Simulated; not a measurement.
**V_O in MgO (Fm-3m), charge +2**

One charge state (+2) of a vacancy in MgO (Fm-3m), run in a cell of 54 host atoms with 1 O taken out.

Method: plane-wave PAW DFT, r2SCAN; relaxation and single points of a defect supercell at fixed charge in a uniform background.

**1. The structure**

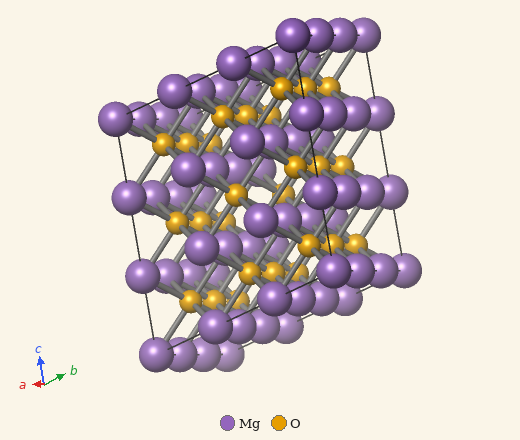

The starting structure, seen slightly off an axis (magnesium purple, oxygen orange). Bonds to atoms that aren't drawn are left out. Some periodic images of atoms are drawn too.

The cell holds 53 atoms: 27 Mg and 26 O. Its edges and angles: a = 9.059 Å, b = 9.059 Å, c = 9.059 Å, α = 60.0°, β = 60.0°, γ = 60.0°. It derives from MgO (space group Fm-3m). Nearest the centre at fractional (0.500, 0.500, 0.500): Mg46 at 2.14 Å, Mg50 at 2.14 Å, Mg34 at 2.14 Å, Mg28 at 2.14 Å, Mg44 at 2.14 Å, Mg32 at 2.14 Å, O29 at 3.02 Å, O12 at 3.02 Å. The cell carries charge +2.

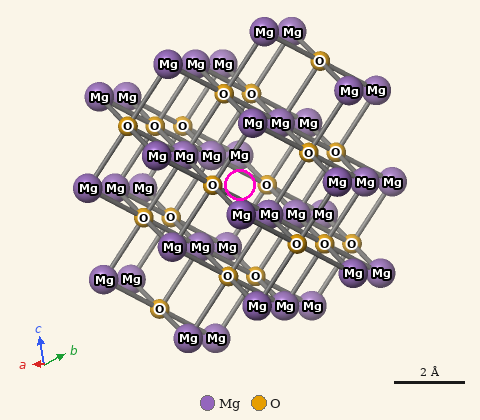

The atoms within 5 Å of the centre. A ring marks the centre wherever it is empty.

Structure file:

```xyz
53
Lattice="0.0000 6.4059 6.4059 6.4059 0.0000 6.4059 6.4059 6.4059 0.0000" Properties=species:S:1:pos:R:3 pbc="T T T"
Mg    0.0000    0.0000    0.0000
O     2.1353    2.1353    2.1353
Mg    2.1353    2.1353    0.0000
O     4.2706    4.2706    2.1353
Mg    4.2706    4.2706    0.0000
O     6.4059    6.4059    2.1353
Mg    2.1353    0.0000    2.1353
O     4.2706    2.1353    4.2706
Mg    4.2706    2.1353    2.1353
O     6.4059    4.2706    4.2706
Mg    6.4059    4.2706    2.1353
O     8.5412    6.4059    4.2706
Mg    4.2706    0.0000    4.2706
O     6.4059    2.1353    6.4059
Mg    6.4059    2.1353    4.2706
O     8.5412    4.2706    6.4059
Mg    8.5412    4.2706    4.2706
O    10.6765    6.4059    6.4059
Mg    0.0000    2.1353    2.1353
O     2.1353    4.2706    4.2706
Mg    2.1353    4.2706    2.1353
O     4.2706    6.4059    4.2706
Mg    4.2706    6.4059    2.1353
O     6.4059    8.5412    4.2706
Mg    2.1353    2.1353    4.2706
O     4.2706    4.2706    6.4059
Mg    4.2706    4.2706    4.2706
Mg    6.4059    6.4059    4.2706
O     8.5412    8.5412    6.4059
Mg    4.2706    2.1353    6.4059
O     6.4059    4.2706    8.5412
Mg    6.4059    4.2706    6.4059
O     8.5412    6.4059    8.5412
Mg    8.5412    6.4059    6.4059
O    10.6765    8.5412    8.5412
Mg    0.0000    4.2706    4.2706
O     2.1353    6.4059    6.4059
Mg    2.1353    6.4059    4.2706
O     4.2706    8.5412    6.4059
Mg    4.2706    8.5412    4.2706
O     6.4059   10.6765    6.4059
Mg    2.1353    4.2706    6.4059
O     4.2706    6.4059    8.5412
Mg    4.2706    6.4059    6.4059
O     6.4059    8.5412    8.5412
Mg    6.4059    8.5412    6.4059
O     8.5412   10.6765    8.5412
Mg    4.2706    4.2706    8.5412
O     6.4059    6.4059   10.6765
Mg    6.4059    6.4059    8.5412
O     8.5412    8.5412   10.6765
Mg    8.5412    8.5412    8.5412
O    10.6765   10.6765   10.6765
```

The host's dielectric constants go in as inputs: 3.24 for the electrons alone, 10.37 with the ions, from a response run on this crystal (DFPT, PBEsol) at that run's own cell.

The relaxed host is scaled by +1.5 % along all axes; the dielectric constants are those of the unstrained host.

The cell's shortest repeat is 9.1 Å.

**2. Relaxation, r2SCAN**

Each atom starts 0.05 Å or so off its site in a random direction: a symmetric start keeps its symmetry, and would miss off-centre moves and Jahn–Teller distortions. Forces are taken at one point at (¼, ¼, ¼). The cell holds 2 electrons fewer than the neutral one, with a uniform background that keeps it neutral on the whole.

Contents of qp2.relax/input.yaml:

```yaml
crystal:
  lattice:
    - [0.0, 2.13530385, 2.13530385]
    - [2.13530385, 0.0, 2.13530385]
    - [2.13530385, 2.13530385, 0.0]
  atoms:
    - { symbol: Mg, position: [0.0, 0.0, 0.0] }
    - { symbol: O, position: [0.5, 0.5, 0.5] }
  supercell: [3, 3, 3]
  defects: [{ vacancy: 27 }]
total_charge: 2
basis:
  ecutwfc: 500
  xc_grid: 2
hamiltonian:
  xc: r2scan
  pseudopotentials: { kind: paw, paw: { folder: soft_1 } }
kpoints:
  mp_grid: { grid: [1, 1, 1], shift: [0.25, 0.25, 0.25] }
scf:
  occupations: { method: fixed }
  max_iter: 60
output:
  forces: true
  charged_corrections: { epsilon: 3.24, static_epsilon: 10.37 }
relax:
  f_tol: 0.02
  max_steps: 80
  random_displacement: { amplitude: 0.05, seed: 775 }
checkpoint:
  write: "../qp2.relax.run"
  compress: false
  write_wavefunctions: true
  write_every: 100000
```

Started as:

```
$ dft run input.yaml --threads 4 --pin off --max-ram 7536MiB --backend cpu --events-out ev --progress --plain --runs-dir out
```

Numbers of over 12 decimals in the logs are rounded to 6 here.

The log of the run:

```text
[... repeated set-up lines and file paths are left out, and long positions are rounded to six places ...]
Engine: dft, aarch64-unknown-linux-gnu
Pseudopotentials: kind: paw
Pseudopotential: Mg, paw, valence charge 10, recommended cutoff 500 eV (meta_gga), soft_1/Mg.paw
Pseudopotential: O, paw, valence charge 6, recommended cutoff 500 eV (meta_gga), soft_1/O.paw
Functional definition: r2SCAN
  parameter k0 = 0.174
  parameter k1 = 0.065
  parameter a1 = 4.9479
  exchange = r2scan_x(k0 = k0, k1 = k1, a1 = a1)
  correlation = r2scan_c
Crystal: 53 atoms, lattice volume = 525.742 Å³
Basis set: ecut = 500 eV, 13371 PW (Γ), exchange–correlation on 144×144×144 points (8 copies of the dense FFT grid, shifted against one another)
Bands: 265, of which v1, the nominal top of the filled ones, is band 212 counted from 1 (211 counted from 0)
Symmetry: 1 space group operations
k-points: 1
Non-local potential: Mg, projectors of the file, l = 0: 3, l = 1: 2, l = 2: 1
Non-local potential: O, projectors of the file, l = 0: 2, l = 1: 2, l = 2: 1
PAW form: soft (Blöchl's): semilocal exchange-correlation on the pseudo side does not see the compensation charge
PAW frozen core: Mg, regenerated for the run's functional (the file was generated under x = pbe(κ = 0.804, μ = 0.219515), c = pbe(β = 0.066725))
PAW frozen core: O, regenerated for the run's functional (the file was generated under x = pbe(κ = 0.804, μ = 0.219515), c = pbe(β = 0.066725))
PAW one-centre angular grid: Mg, 302 points (default); XC on 224 Gauss nodes
PAW one-centre angular grid: O, 302 points (default); XC on 160 Gauss nodes
Initial density: superposition of atomic densities (chi_scale 0.1, normalization cell, long waves kept (reshape's long-wave potential 0.33 eV rms))
Initial wavefunctions: pseudopotential atomic-orbital guess
Functional: x = r2scan, c = r2scan; τ floored in thin density (d = 2e-4 eV/Å³)
SCF iter   1: F=—  HF=-66887.535859 eV  |F-HF|=—  |Δ(HF+E_count)|=         —  Δρ=8.84e-2  dr2=2.32e1  dr2_τ=1.50e0  ethr=3.10e-3  ⟨swp⟩=4.0  Hψ=761  notcnv=0  defer=51
preconditioner: auto → Resta (q_TF=auto, 2.632 Å⁻¹)  ε∞=3.1  [insulator: Δε(μ)=1.242 eV  Ē_g=16.252 eV  n_scr=168 (ndim 8)  ℏωp=23.4 eV  f_vac=0.000  ε∞_Penn≈3.1]
SCF iter   2: F=—  HF=-66892.296229 eV  |F-HF|=—  |Δ(HF+E_count)|=    4.76e0  Δρ=4.39e-2  dr2=6.76e0  dr2_τ=2.74e-1  ethr=3.10e-3  ⟨swp⟩=2.0  Hψ=473  notcnv=0  defer=49
SCF iter   3: F=—  HF=-66895.977568 eV  |F-HF|=—  |Δ(HF+E_count)|=    3.68e0  Δρ=9.69e-3  dr2=3.24e-1  dr2_τ=3.35e-2  ethr=1.59e-3  ⟨swp⟩=3.0  Hψ=409  notcnv=0  defer=51
SCF iter   4: F=—  HF=-66896.203541 eV  |F-HF|=—  |Δ(HF+E_count)|=   2.26e-1  Δρ=4.98e-3  dr2=1.27e-1  dr2_τ=1.21e-2  ethr=7.65e-5  ⟨swp⟩=2.0  Hψ=386  notcnv=0  defer=51
SCF iter   5: F=—  HF=-66896.185793 eV  |F-HF|=—  |Δ(HF+E_count)|=   1.77e-2  Δρ=1.09e-3  dr2=3.43e-3  dr2_τ=3.17e-4  ethr=3.00e-5  ⟨swp⟩=3.0  Hψ=324  notcnv=0  defer=51
SCF iter   6: F=—  HF=-66896.190879 eV  |F-HF|=—  |Δ(HF+E_count)|=   5.09e-3  Δρ=5.49e-4  dr2=1.16e-3  dr2_τ=1.40e-4  ethr=8.08e-7  ⟨swp⟩=2.0  Hψ=323  notcnv=0  defer=51
SCF iter   7: F=—  HF=-66896.191000 eV  |F-HF|=—  |Δ(HF+E_count)|=   1.21e-4  Δρ=1.04e-4  dr2=5.87e-5  dr2_τ=5.90e-6  ethr=2.74e-7  ⟨swp⟩=2.0  Hψ=323  notcnv=0  defer=51
SCF iter   8: F=-66896.191023 eV  HF=-66896.191023 eV  |F-HF|=2.45e-7  |Δ(HF+E_count)|=   2.31e-5  Δρ=3.51e-5  dr2=5.46e-6  dr2_τ=6.01e-7  ethr=2.36e-9  ⟨swp⟩=4.0  Hψ=878  notcnv=0
SCF 1 converged in 8 iterations: F = -66896.191023 eV  dr2 = 5.46e-6
  greatest PAW one-centre occupation: 1.000 electrons in one spin orbital (limit 2), on the Mg atom at site 47 (counted from 0), in its partial waves of l = 0
relax step   1: F+E_penalty+E_count = -66896.19102283 eV  Δ(F+E_penalty+E_count) = +0.000e0 eV  max|allowed force component| = 3.534e0 eV/Å  Δτ_max = 0.0000 Å  (8 SCF iters, dr2 threshold 1.00e-5 eV, accepted)
[... the SCF cycles and remarks between the steps are left out from here to the last step ...]
relax step   2: F+E_penalty+E_count = -66899.22152600 eV  Δ(F+E_penalty+E_count) = -3.031e0 eV  max|allowed force component| = 9.101e-1 eV/Å  Δτ_max = 0.1960 Å  (7 SCF iters, dr2 threshold 1.00e-4 eV, accepted)
relax step   3: F+E_penalty+E_count = -66899.71501045 eV  Δ(F+E_penalty+E_count) = -4.935e-1 eV  max|allowed force component| = 1.680e-1 eV/Å  Δτ_max = 0.0728 Å  (6 SCF iters, dr2 threshold 5.18e-5 eV, accepted)
relax step   4: F+E_penalty+E_count = -66899.72108381 eV  Δ(F+E_penalty+E_count) = -6.073e-3 eV  max|allowed force component| = 9.858e-3 eV/Å  Δτ_max = 0.0102 Å  (5 SCF iters, dr2 threshold 1.76e-6 eV, accepted)
iter 1 solved again at ethr=1.39e-10 eV; its pass at ethr=3.10e-3 eV (dr2=5.90e-7 eV) is discarded
SCF iter   1: F=—  HF=-66899.721084 eV  |F-HF|=—  |Δ(HF+E_count)|=         —  Δρ=1.10e-5  dr2=5.91e-7  dr2_τ=6.35e-8  ethr=1.39e-10  ⟨swp⟩=1.0  Hψ=645  notcnv=0  defer=48
SCF iter   2: F=—  HF=-66899.721084 eV  |F-HF|=—  |Δ(HF+E_count)|=   6.49e-8  Δρ=5.88e-6  dr2=2.04e-7  dr2_τ=8.93e-9  ethr=1.39e-10  ⟨swp⟩=2.0  Hψ=303  notcnv=0  defer=48
SCF iter   3: F=-66899.721084 eV  HF=-66899.721084 eV  |F-HF|=1.85e-8  |Δ(HF+E_count)|=   7.44e-8  Δρ=3.36e-6  dr2=5.49e-8  dr2_τ=6.06e-9  ethr=2.36e-11  ⟨swp⟩=3.0  Hψ=693  notcnv=0
SCF 5 converged in 3 iterations: F = -66899.721084 eV  dr2 = 5.49e-8
relax step   5: F+E_penalty+E_count = -66899.72108394 eV  Δ(F+E_penalty+E_count) = -1.301e-7 eV  max|allowed force component| = 1.004e-2 eV/Å  Δτ_max = 0.0000 Å  (3 SCF iters, accepted)
NSCF: frozen V_eff on 1 k-points
the band table was solved once a step of the walk had ended and its energy, with any forces and stress, was formed, with the checks that follow a solve (1110 applications of the Hamiltonian). They found nothing against the state; [...]
iter 1 solved again at ethr=1.30e-11 eV; its pass at ethr=3.10e-3 eV (dr2=5.49e-8 eV) is discarded
SCF iter   1: F=—  HF=-66899.721084 eV  |F-HF|=—  |Δ(HF+E_count)|=         —  Δρ=3.36e-6  dr2=5.50e-8  dr2_τ=6.07e-9  ethr=1.30e-11  ⟨swp⟩=1.0  Hψ=736  notcnv=0
SCF iter   2: F=-66899.721084 eV  HF=-66899.721084 eV  |F-HF|=1.51e-9  |Δ(HF+E_count)|=   1.66e-9  Δρ=1.34e-6  dr2=1.31e-8  dr2_τ=9.79e-10  ethr=1.30e-11  ⟨swp⟩=3.0  Hψ=585  notcnv=0
SCF 6 converged in 2 iterations: F = -66899.721084 eV  dr2 = 1.31e-8
NSCF: frozen V_eff on 1 k-points
the band table was solved once a step of the walk had ended and its energy, with any forces and stress, was formed, with the checks that follow a solve (782 applications of the Hamiltonian). They found nothing against the state; [...]
SCF converged after 2 iterations
Free energy (F): -66899.721084 eV
Harris-Foulkes:  -66899.721084 eV  (|F-HF|=1.51e-9)
Internal energy: -66899.721084 eV  (E = F + TS)
E sigma→0 (E₀):  -66899.721084 eV
Fermi energy:    6.981767 eV
--- Per-component energies (eV) ---
  E_band       = -8725.229722
  E_kinetic    = 6374.356715
  E_local      = -47295.567636  (includes V_loc(G=0)·N_el)
  E_nonlocal   = 6603.337551
  E_hartree    = 15898.972291
  E_xc         = -2563.767589
  E_vxc        = -3695.536561  (∫ρ·V_xc dr)
  E_paw        = -12505.307392  (= ΣΔE_a)
  E_vpaw       = -2747.736168  (= ΣTr[D̂ρ^β])
  E_aug_tail   = 0.005602  (compensation charges beyond the density's cutoff)
  E_vtau       = 237.969571  (kinetic-family band-sum trace: ∫τ·v_τ [+ j·A + Jᵃ·Aᵃ] dr)
  E_ewald      = -33410.212539
  E_core_change = -1.538087  (= ΣΔE_core)
  E_smearing   = -0.000000  (= −TS)
  E_closure    = 0.000000  (closes the sum)
  E_deformation_potential = 34.698743  (in the stress; not in F)
  Σ components = -66899.721084   (vs F -66899.721084, Δ=0.00e0)
--- Forces (eV/Å), atoms counted from 1 ---
  atom   1  Mg     0.00053357     0.00137175     0.00012041
  atom   2  O      0.00022690    -0.00091503    -0.00092441
  [... 9 atoms left out ...]
  atom  12  O     -0.00043338     0.00281446     0.00371598
  [... 3 atoms left out ...]
  atom  16  O     -0.00040932     0.00046704    -0.00080269
  [... 11 atoms left out ...]
  atom  28  Mg     0.00111470     0.00171752     0.00999235
  atom  29  O     -0.00151945    -0.00026269     0.00136519
  [... 1 atom left out ...]
  atom  31  O     -0.00005552     0.00007612    -0.00023973
  atom  32  Mg     0.00308796     0.00567939     0.00117430
  [... 1 atom left out ...]
  atom  34  Mg    -0.00774425    -0.00175678    -0.00267633
  [... 9 atoms left out ...]
  atom  44  Mg     0.00698593     0.00009945     0.00209822
  [... 1 atom left out ...]
  atom  46  Mg    -0.00308202    -0.00588382    -0.00255502
  [... 3 atoms left out ...]
  atom  50  Mg    -0.00245568    -0.00195671    -0.00712713
  [... 3 atoms left out ...]
  max |Σ_I F_I| component: 6.41e-3 eV/Å
--- Charged-cell corrections in eV (Makov–Payne, q = +2.000 e, ε = 10.370) ---
  F (periodic)     = -66899.721084  (uncorrected; the corrections below are reported, never added to it)
  E_corr1          = +0.993844  (monopole, q²α_M/2εL)
  F Makov-Payne    = -66898.727240  (F + E_corr1; no measured alignment; for a localised charge, not one spread in a band: unchecked)
  no potential alignment in this run, which stands beside a crystal: run the host's input off dft write-host-input, and read the two finished runs by dft place-levels (neither reads a slab, a wire or a sheet, whose cell leaves a vacuum)
--- Band table (eV) ---
  k-point 0: bands = ["-68.1807", "-68.1794", "-68.1788", "-68.1784", [... 257 left out ...] "20.1361", "20.1551", "20.2062", "20.2065"]
--- Relaxed structure (5 steps of the walk, 5 accepted, 0 SCFs on fresh bases) ---
  F+E_penalty+E_count = -66899.72108394 eV   max|allowed force component| = 1.004e-2 eV/Å
  atoms:
    - { symbol: Mg, position: [8.913596306366989e-5, -0.000269, 0.000258] }
    - { symbol: O, position: [0.166335, 0.165968, 0.166482] }
    [... 9 atoms left out ...]
    - { symbol: O, position: [0.173175, 0.499737, 0.827141] }
    [... 3 atoms left out ...]
    - { symbol: O, position: [0.173232, 0.826616, 0.500255] }
    [... 11 atoms left out ...]
    - { symbol: Mg, position: [0.317818, 0.317473, 0.682507] }
    - { symbol: O, position: [0.500095, 0.499777, 0.826893] }
    [... 1 atom left out ...]
    - { symbol: O, position: [0.500098, 0.826594, 0.173399] }
    - { symbol: Mg, position: [0.317878, 0.681969, 0.317986] }
    [... 1 atom left out ...]
    - { symbol: Mg, position: [0.317846, 0.682029, 0.682476] }
    [... 9 atoms left out ...]
    - { symbol: Mg, position: [0.682330, 0.317473, 0.318015] }
    [... 1 atom left out ...]
    - { symbol: Mg, position: [0.682332, 0.317516, 0.682493] }
    [... 3 atoms left out ...]
    - { symbol: Mg, position: [0.682319, 0.682015, 0.318009] }
    [... 3 atoms left out ...]
```

The job ended after 65 s (4 threads of Arm Neoverse V1, shared host; peak memory 1.5 GiB; 4.1 min of CPU time).

Relaxation path:

```csv
step,energy less that of the first step (eV),largest force component (eV/Å)
1,0.0000,3.5337
2,-3.0305,0.9101
3,-3.5240,0.1680
4,-3.5301,0.0099
5,-3.5301,0.0100
```

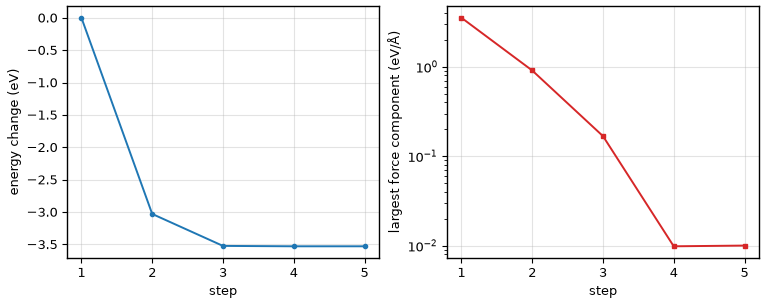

Energy and largest force along the relaxation.

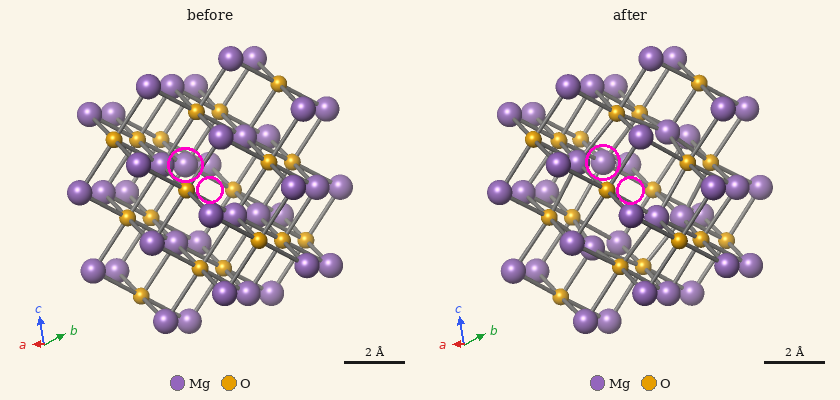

Before and after: the atoms that start within 5 Å of the centre. Mg28, which moves most, is ringed if it is among them. A ring with no atom in it marks the empty centre.

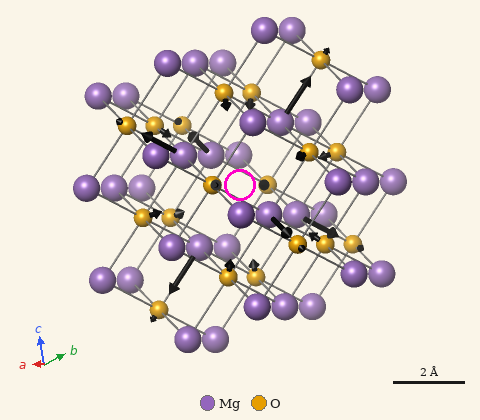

Displacements in the relaxation from the typed sites near the centre, exaggerated, the mean shift taken out; the longest in the cell stands for 0.20 Å. A ring marks the centre wherever it is empty.

The atoms that moved most (Å, from the sites as typed, ahead of the random displacement, the mean shift of all atoms taken out):

| atom | dx | dy | dz | length |
| --- | --- | --- | --- | --- |
| Mg28 | 0.000 | 0.000 | -0.200 | 0.200 |
| Mg34 | 0.200 | 0.000 | 0.000 | 0.200 |
| Mg50 | 0.000 | 0.000 | 0.200 | 0.200 |
| Mg44 | -0.200 | 0.000 | 0.000 | 0.200 |
| Mg32 | 0.000 | -0.200 | 0.000 | 0.200 |
| Mg46 | 0.000 | 0.200 | 0.000 | 0.200 |
| O10 | 0.000 | 0.043 | 0.043 | 0.061 |
| O29 | -0.043 | -0.043 | 0.000 | 0.060 |

The largest force component ends at 0.0100 eV/Å, within the tolerance of 0.02 eV/Å. The energy fell by 3.53 eV, counted from the randomly displaced start.

The atoms nearest to the centre after the run:

| atom | distance (Å) |
| --- | --- |
| Mg32 | 2.333 |
| Mg50 | 2.334 |
| Mg34 | 2.335 |
| Mg44 | 2.335 |
| Mg28 | 2.336 |
| Mg46 | 2.337 |
| O26 | 2.958 |
| O10 | 2.958 |
| O31 | 2.959 |
| O33 | 2.959 |
| O16 | 2.960 |
| O22 | 2.960 |
| O43 | 2.960 |
| O45 | 2.960 |
| O29 | 2.961 |
| O12 | 2.962 |

[end of part 1 of 2]

[Logs are printed without paths, hosts, clocks, repeated set-up lines and the standing remarks that a program may print on its own settings, such as how far it seeks lower states.]

[Hosts, paths, dates, database ids (printed as entryN), source tags and the programs' standing remarks are cut or masked in the printed files.]

[A defect's name tells the site on which it was built; relaxed atoms can leave that site.]

[For some hosts the program warned that the k-mesh of the response run may be too coarse for force constants and the static dielectric constant; such warnings are not shown here.]
